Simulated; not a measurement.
**Single-point calculation, with input and output: Ga3As3CO**

- system: Ga3As3CO (slab, 8 atoms in the cell)
- method: DFT PBE+D3(BJ), scalar-relativistic, plane waves, PAW, PAW set soft_1, no spin polarisation

The structure derives from an entry of the Crystallography Open Database. Figures and captions count atoms from 1; the log counts them from 0 in places.

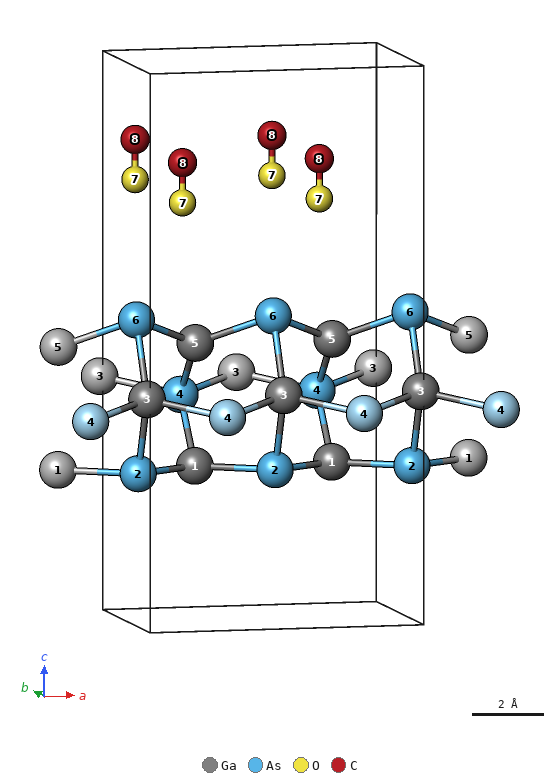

The structure (ball-and-stick view of the 2 × 1 repeat of the cell, with the vacuum cut short, seen slightly off an axis; neighbours outside the cell are drawn fainter; atoms are numbered from 1 in the order of the input).

## The input
```yaml
crystal:
  lattice:
    - [4.0137031122, 0.0, 0.0]
    - [0.0, 5.6762333766, 0.0]
    - [0.0, 0.0, 23.3352699183]
  atoms:
    - { symbol: Ga, position: [0.5, 0.5, 0.1714143446] }
    - { symbol: As, position: [0.0, 0.25, 0.1714143446] }
    - { symbol: Ga, position: [0.0, 0.065383528, 0.268003505] }
    - { symbol: As, position: [0.5, 0.8102208721, 0.2504948971] }
    - { symbol: Ga, position: [0.5, 0.4894639658, 0.322854636] }
    - { symbol: As, position: [0.0, 0.2887573246, 0.3593388869] }
    - { symbol: O, position: [0.25, 1.0387573246, 0.5093264385] }
    - { symbol: C, position: [0.25, 1.0387573246, 0.5586080626] }
basis:
  ecutwfc: 420
kpoints:
  mp_grid: { grid: [7, 5, 1] }
hamiltonian:
  xc: pbe
  pseudopotentials: { kind: paw, paw: { folder: soft_1 } }
  dispersion: d3bj
scf:
  occupations: { method: gaussian, width: 0.05 }
output:
  forces: true
  eigenvalues: true
  write_density: true
  write_potential: true
  elf: true
  volumetric_format: npy
efield:
  axis: 3
  dipole_correction: true
  ramp_width: 0.04
```

Run as:
```bash
dft run input.yaml --threads 2 --pin off --max-ram 6144MiB --backend cpu --events-out ev --progress --plain --runs-dir out
```

## What the program printed
```
Engine: dft, aarch64-unknown-linux-gnu
Pseudopotentials: kind: paw
Pseudopotential: Ga, paw, valence charge 13, recommended cutoff 420 eV (normal), [file]
Pseudopotential: As, paw, valence charge 15, recommended cutoff 420 eV (normal), [file]
Pseudopotential: O, paw, valence charge 6, recommended cutoff 420 eV (normal), [file]
Pseudopotential: C, paw, valence charge 4, recommended cutoff 420 eV (normal), [file]
Functional definition: PBE
  parameter kappa = 0.804
  parameter beta = 0.06672455060314922
  exchange = pbe_x(kappa = kappa, mu = beta*pi^2/3)
  correlation = pbe_c(beta = beta)
Crystal: 8 atoms, lattice volume = 531.641 Å³
Basis set: ecut = 420 eV, 10439 PW (Γ), exchange–correlation on 54×80×320 points (8 copies of the dense FFT grid, shifted against one another)
Bands: 57, of which v1, the nominal top of the filled ones, is band 47 counted from 1 (46 counted from 0)
Symmetry: 1 space group operations
Space group: P1 (ITA 1), of the structure as read, at distance tolerance 8.1e-5 Å
k-points: 18 of 35 (time reversal used)
Non-local potential: Ga, projectors of the file, l = 0: 2, l = 1: 2, l = 2: 3, l = 3: 1
Non-local potential: As, projectors of the file, l = 0: 2, l = 1: 2, l = 2: 3, l = 3: 1
Non-local potential: O, projectors of the file, l = 0: 2, l = 1: 2, l = 2: 1
Non-local potential: C, projectors of the file, l = 0: 2, l = 1: 2, l = 2: 1
PAW form: soft (Blöchl's): semilocal exchange-correlation on the pseudo side does not see the compensation charge
PAW one-centre angular grid: Ga, 590 points (default); XC on 64 Gauss nodes
PAW one-centre angular grid: As, 590 points (default); XC on 64 Gauss nodes
PAW one-centre angular grid: O, 110 points (default); XC on 64 Gauss nodes
PAW one-centre angular grid: C, 110 points (default); XC on 64 Gauss nodes
Initial wavefunctions: pseudopotential atomic-orbital guess
Functional: x = pbe(κ = 0.804, μ = 0.2195149727645171), c = pbe(β = 0.06672455060314922)
SCF iter   1: F=—  HF=-26736.953031 eV  |F-HF|=—  |Δ(HF+E_count)|=         —  Δρ=3.23e-2  dr2=5.60e0  ethr=3.10e-3  p=-0.000 e·Å  D=-1.38e-6 V/Å  ΔV_dip=0.00 eV  dr2_dipole=3.42e-3  V_vac-E_F(+/−)=5.72/5.72 eV  ⟨swp⟩=7.4  Hψ=4340  notcnv=0
efield: sawtooth ramp at fractional position 0.8450 (placed from the atoms, in the widest stretch of the axis that holds none; the zero of the levels goes with the place), width 0.0400; the density the first Hamiltonian is built on has a dipole p = -0.000 e·Å; the dipole correction subtracts the counter field D = -1.38e-6 V/Å, which shifts the + side's vacuum level by +0.00 eV against the − side's; the planar-averaged density in the ramp window peaks in size at 2.0e-6 e/Å³
preconditioner: auto → Resta (q_TF=auto, 2.044 Å⁻¹)  ε∞=2.0  [insulator: Δε(μ)=1.127 eV  Ē_g=12.764 eV  σ=0.050 eV  W_gap=1.00  n_scr=78 (ndim 8)  ℏωp=12.7 eV  f_vac=0.602  D(μ)=0.00/eV (n_scr^D=0)  ε∞_Penn≈2.0  vacuum switching on, ρ_ref=1.2e-2 e/Å³]
SCF iter   2: F=—  HF=-26735.670286 eV  |F-HF|=—  |Δ(HF+E_count)|=    1.28e0  Δρ=1.78e-2  dr2=1.37e0  ethr=3.10e-3  p=-0.033 e·Å  D=-1.12e-2 V/Å  ΔV_dip=0.26 eV  dr2_dipole=2.13e-3  V_vac-E_F(+/−)=4.98/4.72 eV  ⟨swp⟩=3.0  Hψ=2020  notcnv=0  defer=52
SCF iter   3: F=—  HF=-26735.548258 eV  |F-HF|=—  |Δ(HF+E_count)|=   1.22e-1  Δρ=1.13e-2  dr2=9.01e-1  ethr=1.45e-3  p=-0.043 e·Å  D=-1.48e-2 V/Å  ΔV_dip=0.34 eV  dr2_dipole=2.91e-2  V_vac-E_F(+/−)=5.21/4.87 eV  ⟨swp⟩=3.0  Hψ=1977  notcnv=0  defer=56
SCF iter   4: F=—  HF=-26735.418210 eV  |F-HF|=—  |Δ(HF+E_count)|=   1.30e-1  Δρ=3.01e-3  dr2=1.64e-1  ethr=9.58e-4  p=-0.114 e·Å  D=-3.89e-2 V/Å  ΔV_dip=0.91 eV  dr2_dipole=4.70e-2  V_vac-E_F(+/−)=5.27/4.36 eV  ⟨swp⟩=3.0  Hψ=1996  notcnv=0  defer=52
SCF iter   5: F=—  HF=-26735.405218 eV  |F-HF|=—  |Δ(HF+E_count)|=   1.30e-2  Δρ=2.06e-3  dr2=4.80e-2  ethr=1.75e-4  p=-0.035 e·Å  D=-1.18e-2 V/Å  ΔV_dip=0.28 eV  dr2_dipole=1.40e-2  V_vac-E_F(+/−)=4.84/4.57 eV  ⟨swp⟩=3.6  Hψ=1320  notcnv=0  defer=52
SCF iter   6: F=—  HF=-26735.400276 eV  |F-HF|=—  |Δ(HF+E_count)|=   4.94e-3  Δρ=7.92e-4  dr2=4.11e-3  ethr=5.11e-5  p=-0.058 e·Å  D=-1.98e-2 V/Å  ΔV_dip=0.46 eV  dr2_dipole=5.98e-4  V_vac-E_F(+/−)=4.94/4.47 eV  ⟨swp⟩=2.1  Hψ=1525  notcnv=0  defer=52
SCF iter   7: F=—  HF=-26735.400445 eV  |F-HF|=—  |Δ(HF+E_count)|=   1.68e-4  Δρ=2.44e-4  dr2=3.05e-4  ethr=4.38e-6  p=-0.063 e·Å  D=-2.13e-2 V/Å  ΔV_dip=0.50 eV  dr2_dipole=3.40e-5  V_vac-E_F(+/−)=4.94/4.44 eV  ⟨swp⟩=2.3  Hψ=1206  notcnv=0  defer=52
SCF iter   8: F=—  HF=-26735.400589 eV  |F-HF|=—  |Δ(HF+E_count)|=   1.44e-4  Δρ=7.37e-5  dr2=2.21e-5  ethr=3.25e-7  p=-0.064 e·Å  D=-2.19e-2 V/Å  ΔV_dip=0.51 eV  dr2_dipole=1.03e-7  V_vac-E_F(+/−)=4.94/4.43 eV  ⟨swp⟩=2.0  Hψ=1550  notcnv=0  defer=52
SCF iter   9: F=—  HF=-26735.400665 eV  |F-HF|=—  |Δ(HF+E_count)|=   7.64e-5  Δρ=2.13e-5  dr2=2.20e-6  ethr=2.35e-8  p=-0.065 e·Å  D=-2.20e-2 V/Å  ΔV_dip=0.51 eV  dr2_dipole=6.20e-9  V_vac-E_F(+/−)=4.94/4.43 eV  ⟨swp⟩=2.0  Hψ=1532  notcnv=0  defer=52
SCF iter  10: F=—  HF=-26735.400667 eV  |F-HF|=—  |Δ(HF+E_count)|=   1.55e-6  Δρ=6.99e-6  dr2=1.97e-7  ethr=2.34e-9  p=-0.065 e·Å  D=-2.20e-2 V/Å  ΔV_dip=0.51 eV  dr2_dipole=1.86e-9  V_vac-E_F(+/−)=4.94/4.43 eV  ⟨swp⟩=2.0  Hψ=1550  notcnv=0  defer=52
SCF iter  11: F=-26735.400667 eV  HF=-26735.400667 eV  |F-HF|=5.73e-8  |Δ(HF+E_count)|=   1.30e-7  Δρ=2.33e-6  dr2=4.94e-8  ethr=1.06e-10  p=-0.065 e·Å  D=-2.20e-2 V/Å  ΔV_dip=0.51 eV  dr2_dipole=3.47e-12  V_vac-E_F(+/−)=4.94/4.43 eV  ⟨swp⟩=18.6  Hψ=8057  notcnv=0
SCF 1 converged in 11 iterations: F = -26735.400667 eV  dr2 = 4.94e-8
  greatest PAW one-centre occupation: 0.999 electrons in one spin orbital (limit 2), on the As atom at site 5 (counted from 0), in its partial waves of l = 2
```

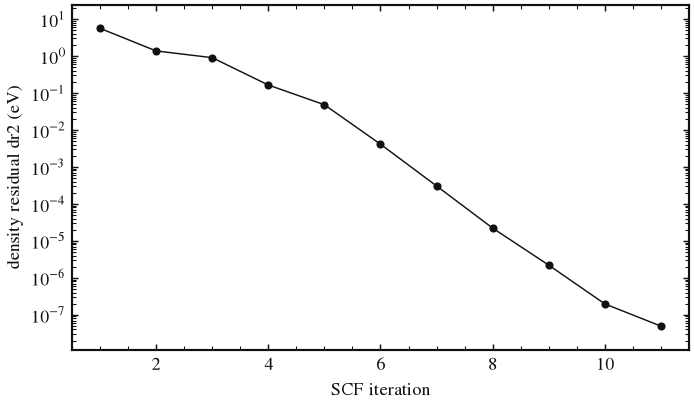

Convergence of the self-consistent field: density residual dr2 against the SCF iteration. The residual falls at every step.

```
WARN: The output density's exchange-correlation potential varies sharply where the density is thin. Do not read a vacuum level from v_tot or v_xc, or from such a field of the output density. On a cell that repeats whose density bears no net charge and no dipole along the vacuum's axis use v_es (v_loc + v_h of the components); under efield.dipole_correction with no amplitude use v_es + v_field, which holds any external_charges[].barrier, or the levels of the report's work_function block, which leave it out; under a non-zero efield.amplitude the vacuum is tilted and has no level; on a cell that repeats and bears such a dipole with no correction it is tilted too, and efield.dipole_correction with no amplitude gives each side of its ramp a level where efield: is served; in a cell that repeats whose density bears a net charge (total_charge, or a fill off its count) it is curved and has none; of a slab under crystal.periodic whose density bears no net charge use v_es, which has a level on each side, short of where the two are joined; of another it falls or rises all the way out and has none; of a slab beside external_charges read slab_vacuum_level instead, which it has where they leave it neutral. The grid or the basis barely resolves most such structure, and the values can differ between equally converged runs; as a rule a tighter scf.convergence.dr2_threshold does not remove it. Where the density itself ripples (under the LDA too) a higher basis.ecutwfc lessens it. The files hold the spikes' plane waves up to the density's cutoff. Files: v_tot_of_output_density and the like, and their columns of v_z.tsv (output.write_potential); v_xc_of_output_density and the like, and their columns of v_comp_z.tsv (output.write_potential_components). Measured: with its Gaussian average of σ = 0.25 Å subtracted twice, the exchange-correlation potential is over 0.1 eV at 3710 of the grid points where the equally averaged density (valence and model cores) is under 1e-3 e/Å³, and 1.58 eV at the most among them, at an averaged density of 4.2e-4 e/Å³. The input density's (outcome.potential() and, of a run that writes arrays, v_tot and v_xc) is over 0.1 eV, so measured, at 3713 points of its own thin density, 1.58 eV at the most. See output.write_potential in the manual, Limitations
SCF converged after 11 iterations
Free energy (F): -26735.400667 eV
Harris-Foulkes:  -26735.400667 eV  (|F-HF|=5.73e-8)
Internal energy: -26735.400667 eV  (E = F + TS)
E sigma→0 (E₀):  -26735.400667 eV
Fermi energy:    -1.019198 eV
Dipole field:    D = -0.021958 V/Å  (p = -0.064513 e·Å, saw-weighted, corrected)
Work function:   Φ+ = 4.9433 eV   Φ− = 4.4309 eV
Levels:          The Fermi level and band energies are counted from a zero that moves with the ramp; work functions are not
--- Per-component energies (eV) ---
  E_band       = -1822.273748
  E_kinetic    = 864.307953
  E_local      = -71062.030042  (includes V_loc(G=0)·N_el)
  E_nonlocal   = -1385.200129
  E_hartree    = 35942.269865
  E_xc         = -511.758920
  E_vxc        = -526.785605  (∫ρ·V_xc dr)
  E_paw        = -12268.580508  (= ΣΔE_a)
  E_vpaw       = -1593.323389  (= ΣTr[D̂ρ^β])
  E_aug_tail   = 0.000115  (compensation charges beyond the density's cutoff)
  E_efield     = 0.000708  (sawtooth field / dipole correction)
  E_vefield    = -3.786400  (∫n·V_field dr)
  E_ewald      = 21686.839991
  E_disp       = -1.249702  (pairwise vdW)
  E_smearing   = -0.000000  (= −TS)
  E_closure    = -0.000000  (closes the sum)
  Σ components = -26735.400667   (vs F -26735.400667, Δ=0.00e0)
--- Forces (eV/Å), atoms counted from 1 ---
  atom   1  Ga    -0.00000235    -0.32251818     1.04128621
  atom   2  As     0.00013170     0.33121667    -1.04695453
  atom   3  Ga    -0.00061521    -0.00377558     0.01104282
  atom   4  As    -0.00099452     0.00297181    -0.00472686
  atom   5  Ga     0.00200005    -0.00147238     0.00533982
  atom   6  As    -0.00777148    -0.00071135     0.01139105
  atom   7  O      0.01028884    -0.01133248     1.53138351
  atom   8  C     -0.00304247     0.00561212    -1.54873266
  max |Σ_I F_I| component: 2.94e-5 eV/Å
--- Band table (eV; the first three rows and the last of 18) ---
  k-point 0: bands = ["-36.4590", "-36.4488", "-36.4437", "-36.4298", "-36.4283", "-36.0391", "-36.0301", "-36.0054", "-35.9925", "-35.9833", "-35.9493", "-35.9482", "-35.8718", "-35.8599", "-35.8378", "-25.4594", "-16.1776", "-16.1264", "-16.1100", "-16.0816", "-16.0562", "-16.0450", "-16.0144", "-15.9893", "-15.9802", "-15.9588", "-15.8903", "-15.8373", "-15.8333", "-15.7991", "-15.7972", "-13.0966", "-11.8478", "-11.1669", "-10.5716", "-8.0985", "-7.9753", "-7.3469", "-5.6841", "-5.5874", "-4.7146", "-3.8818", "-3.1948", "-2.5400", "-2.1053", "-2.0814", "-1.2210", "-0.4677", "0.4081", "1.0852", "1.3721", "1.6943", "1.7971", "1.9434", "2.6560", "3.1949", "3.3036"]
  k-point 1: bands = ["-36.4590", "-36.4488", "-36.4437", "-36.4298", "-36.4283", "-36.0391", "-36.0301", "-36.0054", "-35.9925", "-35.9833", "-35.9493", "-35.9482", "-35.8718", "-35.8599", "-35.8378", "-25.4594", "-16.1790", "-16.1262", "-16.1105", "-16.0810", "-16.0560", "-16.0451", "-16.0133", "-15.9888", "-15.9794", "-15.9589", "-15.8925", "-15.8384", "-15.8338", "-15.7987", "-15.7970", "-12.9665", "-11.8370", "-11.4154", "-10.5716", "-8.1029", "-7.9751", "-7.1611", "-5.9329", "-5.5890", "-4.8557", "-3.4220", "-3.0575", "-2.5931", "-2.0899", "-2.0098", "-1.4756", "-0.1844", "0.3929", "0.9982", "1.2896", "1.5032", "1.7948", "1.8313", "2.4664", "3.3448", "3.4966"]
  k-point 2: bands = ["-36.4590", "-36.4488", "-36.4437", "-36.4298", "-36.4283", "-36.0391", "-36.0301", "-36.0054", "-35.9925", "-35.9833", "-35.9493", "-35.9482", "-35.8718", "-35.8599", "-35.8378", "-25.4593", "-16.1813", "-16.1258", "-16.1111", "-16.0802", "-16.0557", "-16.0452", "-16.0114", "-15.9878", "-15.9781", "-15.9591", "-15.8960", "-15.8403", "-15.8347", "-15.7980", "-15.7966", "-12.6086", "-12.0276", "-11.7322", "-10.5714", "-8.1097", "-7.9747", "-6.8320", "-6.3141", "-5.5791", "-5.0053", "-3.0739", "-2.6804", "-2.2695", "-2.1125", "-1.9763", "-1.7448", "-0.4718", "0.3756", "0.8828", "1.1843", "1.6053", "1.7989", "1.9538", "2.5730", "3.6233", "3.7226"]
  k-point 17: bands = ["-36.4588", "-36.4488", "-36.4440", "-36.4287", "-36.4286", "-36.0380", "-36.0304", "-36.0058", "-35.9925", "-35.9830", "-35.9486", "-35.9483", "-35.8717", "-35.8602", "-35.8374", "-25.4509", "-16.1618", "-16.1093", "-16.1041", "-16.0867", "-16.0749", "-16.0739", "-16.0413", "-15.9835", "-15.9817", "-15.9403", "-15.8787", "-15.8547", "-15.8211", "-15.8076", "-15.7902", "-11.8893", "-11.2980", "-10.9702", "-10.5408", "-8.1982", "-8.0728", "-7.3808", "-7.1513", "-6.7431", "-5.3947", "-4.2818", "-3.6200", "-3.4468", "-3.0268", "-2.4165", "-1.7093", "-0.7648", "0.4664", "1.0106", "1.0846", "1.4707", "1.6122", "2.1186", "2.7421", "3.6683", "4.2416"]
```

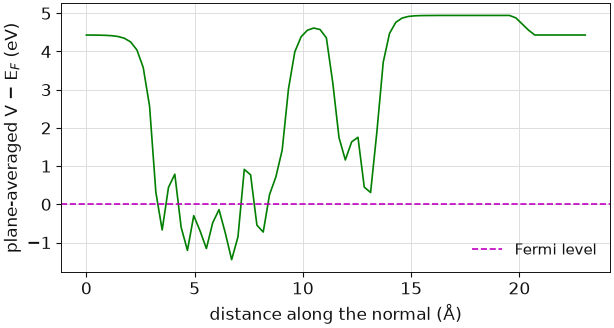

Plane average of the electrostatic potential energy of an electron across the cell, from the Fermi level. The vacuum level lies 4.94 eV above the Fermi level on the upper side and 4.43 eV on the lower.

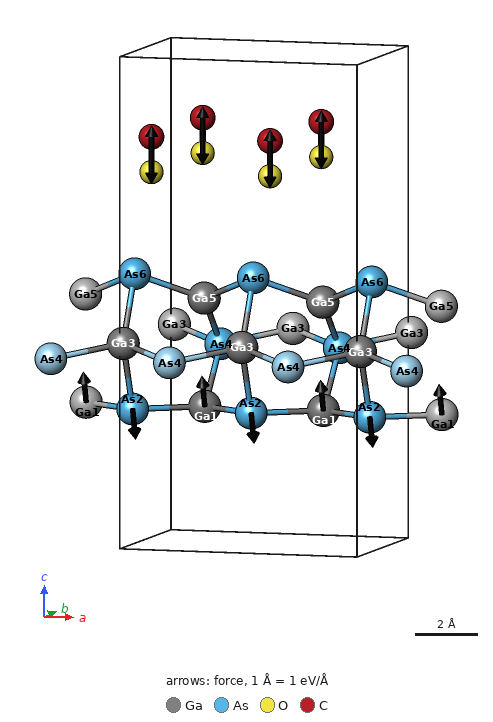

Forces on the atoms as black arrows (ball-and-stick view of the 2 × 1 repeat of the cell, with the vacuum cut short, seen slightly off an axis; neighbours outside the cell are drawn fainter; atoms are numbered from 1 in the order of the input); the smallest are left out. The largest act on C8 (1.55 eV/Å); O7 (1.53 eV/Å); As2 (1.10 eV/Å); Ga1 (1.09 eV/Å). The geometry is not a stationary point of this energy.

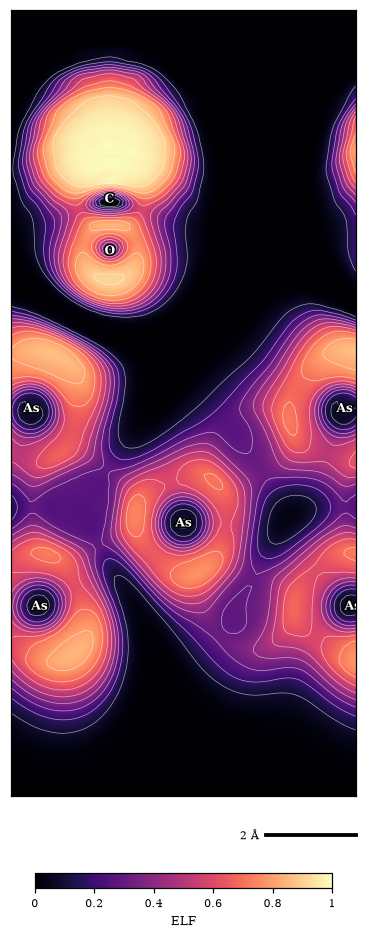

Electron localisation function on the (110) plane of the calculation cell, a cut from vacuum to vacuum. The section cuts through As, O and C sites. C–O (1.15 Å): the ELF peaks at about 0.85 between the atoms (inside overlapping PAW spheres, so only a guide); a multiple bond by its length, whose ELF region spreads away from the axis. In a PAW calculation such maps are meaningful between the atoms, not at the nuclei.

## Results in brief

- outcome: converged
- electrons treated: 94
- free energy: −26735.4007 eV
- work function, top face: 4.94 eV
- work function, bottom face: 4.43 eV
- Fermi energy: −1.019 eV
- gap on the k-point mesh: 0.41 eV
- work function (upper face): 4.94 eV
- largest force (length of the vector): 1.549 eV/Å
- hardware: 2 threads of Arm Neoverse V2, 24 GiB of memory available, shared host
- wall time: 46 s (CPU time 91 s)
- peak memory: 0.91 GiB

## Remarks

Warnings of the run: the exchange-correlation potential is rough where the density is thin.
